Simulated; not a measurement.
# BN: a two-dimensional strain map, part 3 of 3

This session takes BN and sets out to map the energy over biaxial and axial strain.

DFT r2SCAN, scalar-relativistic, plane waves, PAW.

## 23. p = 0.080, q = 0.040

Contents of input.yaml:

```yaml
crystal:
  lattice:
    - [2.7582547698, 0.0, 0.0]
    - [-1.3791273849, 2.3887187008, 0.0]
    - [0.0, 0.0, 4.3959292]
  atoms:
    - { symbol: B, position: [0.6666666667, 0.3333333333, 0.999724] }
    - { symbol: B, position: [0.3333333333, 0.6666666667, 0.499724] }
    - { symbol: "N", position: [0.6666666667, 0.3333333333, 0.625276] }
    - { symbol: "N", position: [0.3333333333, 0.6666666667, 0.125276] }
basis:
  ecutwfc: 500
kpoints:
  mp_grid: { grid: [12, 12, 6] }
hamiltonian:
  xc: r2scan
scf:
  occupations: { method: gaussian, width: 0.05 }
output:
  forces: true
  stress: true
  eigenvalues: true
```

The run is started by

```
dft run input.yaml --threads 1 --pin off --max-ram 2560MiB --backend cpu --events-out ev --progress --plain --runs-dir out
```

Log, cut to the lines that bear on the results:

```text
[...]
SCF converged after 7 iterations
Free energy (F): -1086.805654 eV
[...]
E sigma→0 (E₀):  -1086.805654 eV
Fermi energy:    11.119211 eV
[...]
--- Forces (eV/Å), atoms counted from 1 ---
  atom   1  B      0.00000000     0.00000000    -0.14874286
  atom   2  B      0.00000000    -0.00000000    -0.14874286
  atom   3  N      0.00000000    -0.00000000     0.14873264
  atom   4  N      0.00000000     0.00000000     0.14873264
[...]
--- Stress (GPa, compression-positive) ---
      -61.450373       0.000000       0.000000
        0.000000     -61.450373       0.000000
        0.000000       0.000000     -40.262169
  P = ⅓ Tr σ = -54.3876 GPa (-543.876 kbar)
--- Band table (eV; the first three rows and the last of 76) ---
  k-point 0: bands = ["-11.1339", "-7.5307", "-1.3312", "6.0868", "6.0868", "7.9431", "8.1265", "8.1265", "15.2094", "16.0019", "16.0330", "16.0330"]
[...]
```

Wall time 4.8 s (1 thread of Intel Xeon at 2.70GHz, shared host); peak memory 0.43 GiB.

## 24. Point p = -0.040, q = -0.040

Edit input.yaml of step 23 so:

```diff
@@ -2,5 +2,5 @@
   lattice:
-    - [2.7582547698, 0.0, 0.0]
-    - [-1.3791273849, 2.3887187008, 0.0]
-    - [0.0, 0.0, 4.3959292]
+    - [2.4517820176, 0.0, 0.0]
+    - [-1.2258910088, 2.1233055118, 0.0]
+    - [0.0, 0.0, 4.0577808]
   atoms:
```

The run is started by

```
dft run input.yaml --threads 1 --pin off --max-ram 2560MiB --backend cpu --events-out ev --progress --plain --runs-dir out
```

Log, cut to the lines that bear on the results:

```text
[...]
SCF converged after 7 iterations
Free energy (F): -1087.564917 eV
[...]
E sigma→0 (E₀):  -1087.564917 eV
Fermi energy:    15.869146 eV
[...]
--- Forces (eV/Å), atoms counted from 1 ---
  atom   1  B     -0.00000000     0.00000000    -0.08012617
  atom   2  B     -0.00000000    -0.00000000    -0.08012617
  atom   3  N      0.00000000    -0.00000000     0.08009111
  atom   4  N      0.00000000     0.00000000     0.08009111
[...]
--- Stress (GPa, compression-positive) ---
       52.705306       0.000000       0.000000
       -0.000000      52.705306       0.000000
        0.000000       0.000000      52.615565
  P = ⅓ Tr σ = 52.6754 GPa (526.754 kbar)
--- Band table (eV; the first three rows and the last of 76) ---
  k-point 0: bands = ["-9.7650", "-4.9891", "0.6371", "10.6263", "10.6263", "12.7618", "13.0869", "13.0869", "22.6795", "22.6795", "23.0502", "24.7629"]
[...]
```

Run time: 3.5 s. Hardware: 1 thread of Intel Xeon at 2.70GHz, shared host; peak memory 0.37 GiB.

## 25. p = -0.040, q = 0.040

Edit input.yaml of step 24 so:

```diff
@@ -4,3 +4,3 @@
     - [-1.2258910088, 2.1233055118, 0.0]
-    - [0.0, 0.0, 4.0577808]
+    - [0.0, 0.0, 4.3959292]
   atoms:
@@ -22 +22,5 @@
   eigenvalues: true
+  write_density: true
+  write_potential: true
+  elf: true
+  volumetric_format: npy
```

The run is started by

```
dft run input.yaml --threads 1 --pin off --max-ram 2560MiB --backend cpu --events-out ev --progress --plain --runs-dir out
```

Log, cut to the lines that bear on the results:

```text
[...]
SCF converged after 6 iterations
Free energy (F): -1087.585709 eV
[...]
E sigma→0 (E₀):  -1087.585709 eV
Fermi energy:    14.510221 eV
[...]
--- Forces (eV/Å), atoms counted from 1 ---
  atom   1  B     -0.00000000     0.00000000     0.18153237
  atom   2  B      0.00000000    -0.00000000     0.18153237
  atom   3  N     -0.00000000    -0.00000000    -0.18161554
  atom   4  N      0.00000000     0.00000000    -0.18161554
[...]
--- Stress (GPa, compression-positive) ---
       43.355931      -0.000000       0.000000
       -0.000000      43.355931       0.000000
        0.000000       0.000000     -39.906262
  P = ⅓ Tr σ = 15.6019 GPa (156.019 kbar)
--- Band table (eV; the first three rows and the last of 76) ---
  k-point 0: bands = ["-10.1791", "-6.5377", "-0.0637", "10.1341", "10.1341", "11.0237", "11.8320", "11.8320", "18.5308", "21.8107", "21.8107", "24.0961"]
[...]
```

Run time: 4.8 s. Hardware: 1 thread of Intel Xeon at 2.70GHz, shared host; peak memory 0.39 GiB.

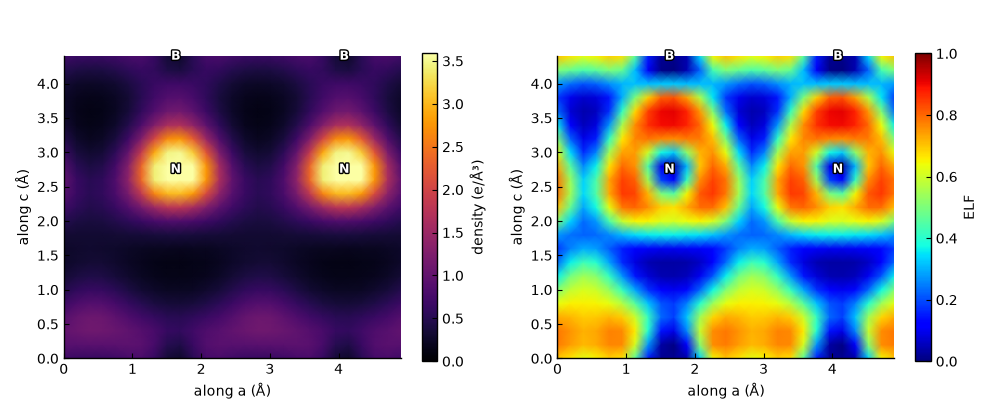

Density (left) and ELF (right) in a lattice plane of the grid's cell (edges 2.45 and 4.40 Å, at 0.333 of the third edge), which holds B and N. Only atoms in the plane are labelled. Both are smooth fields of the valence electrons: close to the nuclei they are not physical.

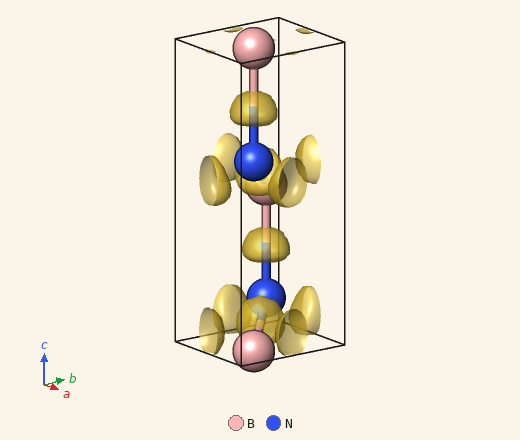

Surface of ELF = 0.85, drawn in one cell.

Maxima of ELF outside the ion cores: 0.92 on the B–N line, 0.7 Å from B.

## 26. Point p = 0.040, q = -0.040

Edit input.yaml of step 25 so:

```diff
@@ -2,5 +2,5 @@
   lattice:
-    - [2.4517820176, 0.0, 0.0]
-    - [-1.2258910088, 2.1233055118, 0.0]
-    - [0.0, 0.0, 4.3959292]
+    - [2.6560971858, 0.0, 0.0]
+    - [-1.3280485929, 2.3002476378, 0.0]
+    - [0.0, 0.0, 4.0577808]
   atoms:
@@ -22,5 +22 @@
   eigenvalues: true
-  write_density: true
-  write_potential: true
-  elf: true
-  volumetric_format: npy
```

The run is started by

```
dft run input.yaml --threads 1 --pin off --max-ram 2560MiB --backend cpu --events-out ev --progress --plain --runs-dir out
```

Log, cut to the lines that bear on the results:

```text
[...]
SCF converged after 6 iterations
Free energy (F): -1087.572751 eV
[...]
E sigma→0 (E₀):  -1087.572751 eV
Fermi energy:    13.416653 eV
[...]
--- Forces (eV/Å), atoms counted from 1 ---
  atom   1  B      0.00000000     0.00000000     0.14282568
  atom   2  B     -0.00000000    -0.00000000     0.14282568
  atom   3  N      0.00000000    -0.00000000    -0.14282098
  atom   4  N     -0.00000000     0.00000000    -0.14282098
[...]
--- Stress (GPa, compression-positive) ---
      -38.824719       0.000000       0.000000
       -0.000000     -38.824719      -0.000000
        0.000000      -0.000000      34.076133
  P = ⅓ Tr σ = -14.5244 GPa (-145.244 kbar)
--- Band table (eV; the first three rows and the last of 76) ---
  k-point 0: bands = ["-10.5316", "-5.8364", "-0.2692", "7.6653", "7.6653", "10.1772", "10.3939", "10.3939", "18.3936", "18.5570", "18.5570", "20.1697"]
[...]
```

It took 3.6 s on 1 thread of Intel Xeon at 2.70GHz, shared host; peak memory 0.39 GiB.

## 27. At p = 0.040, q = 0.040

Edit input.yaml of step 26 so:

```diff
@@ -4,3 +4,3 @@
     - [-1.3280485929, 2.3002476378, 0.0]
-    - [0.0, 0.0, 4.0577808]
+    - [0.0, 0.0, 4.3959292]
   atoms:
```

The run is started by

```
dft run input.yaml --threads 1 --pin off --max-ram 2560MiB --backend cpu --events-out ev --progress --plain --runs-dir out
```

Log, cut to the lines that bear on the results:

```text
[...]
SCF converged after 7 iterations
Free energy (F): -1087.482704 eV
[...]
E sigma→0 (E₀):  -1087.482704 eV
Fermi energy:    12.126255 eV
[...]
--- Forces (eV/Å), atoms counted from 1 ---
  atom   1  B      0.00000000     0.00000000     0.10423788
  atom   2  B      0.00000000    -0.00000000     0.10423788
  atom   3  N      0.00000000    -0.00000000    -0.10423527
  atom   4  N     -0.00000000     0.00000000    -0.10423527
[...]
--- Stress (GPa, compression-positive) ---
      -39.770971       0.000000       0.000000
        0.000000     -39.770971       0.000000
        0.000000       0.000000     -40.658680
  P = ⅓ Tr σ = -40.0669 GPa (-400.669 kbar)
--- Band table (eV; the first three rows and the last of 76) ---
  k-point 0: bands = ["-10.8403", "-7.2025", "-0.9419", "7.2622", "7.2622", "8.9568", "9.1954", "9.1954", "17.5240", "17.7414", "17.7414", "17.8035"]
[...]
```

Run time: 4.4 s. Hardware: 1 thread of Intel Xeon at 2.70GHz, shared host; peak memory 0.41 GiB.

## 28. The scan collected

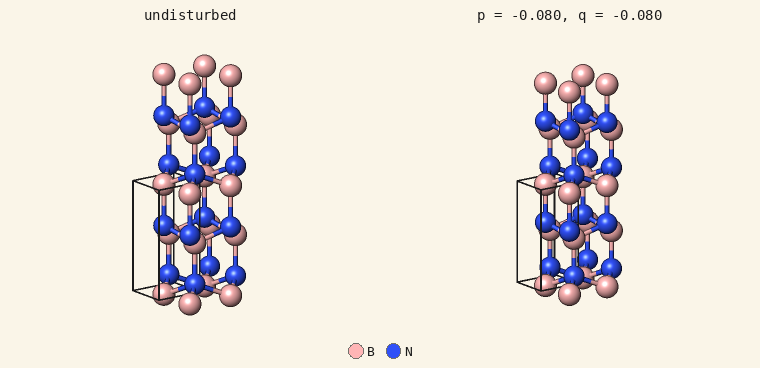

The undisturbed cell and the costliest point of the scan, at one scale, with neighbouring cells.

Energy above the undisturbed cell in meV/atom; points alike by symmetry are filled in, and a dash was not computed:

```
 p \ q  -0.080  -0.040  0.000  0.040  0.080
-0.080   462.4   333.0  289.4  310.4  379.8
-0.040   210.1    91.7   57.6   86.5  162.5
 0.000   134.6    26.1    0.0   35.5  116.6
 0.040   188.7    89.8   71.1  112.3  197.6
 0.080   335.6   246.5  235.1  281.5  370.6
```

Pressure in GPa:

```csv
p \ q,-0.080,-0.040,0.000,0.040,0.080
-0.080,142.8,109.8,84.2,64.2,48.6
-0.040,80.3,52.7,31.6,15.6,3.5
0.000,36.3,12.8,-4.7,-17.8,-27.3
0.040,5.7,-14.5,-29.3,-40.1,-47.7
0.080,-15.2,-32.8,-45.4,-54.4,-60.5
```

Gap on the mesh in eV:

```csv
p \ q,-0.080,-0.040,0.000,0.040,0.080
-0.080,5.27,5.16,5.06,4.94,4.07
-0.040,5.67,5.56,5.46,5.36,5.24
0.000,5.95,5.85,5.76,5.66,5.55
0.040,5.92,6.05,5.95,5.86,5.77
0.080,5.23,5.57,5.87,5.99,5.90
```

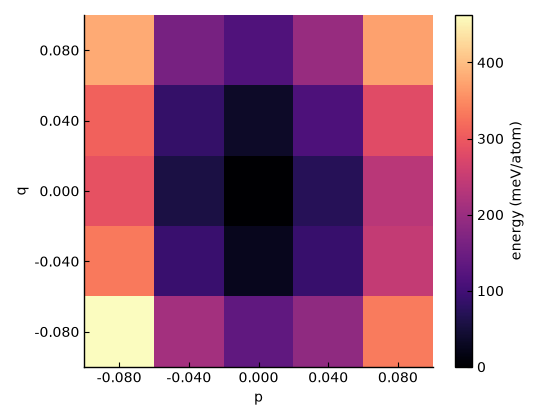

The energy map; blank cells were not computed.

## 29. Outcome

What follows sums up all 3 parts.

| quantity | value |
| --- | --- |
| highest point | 462.4 meV/atom at (p, q) = (-0.080, -0.080) |
| lowest point away from the origin | 26.1 meV/atom at (0.000, -0.040) |

What this shows: No computed point lies below the origin. At |p| = |q| = 0.080, points where p and q have the same sign cost 416.5 meV/atom on average, those of opposite sign 357.7: stretching in the plane is cheaper with a contraction along z. The gap on the mesh runs from 4.07 to 6.05 eV over the map.
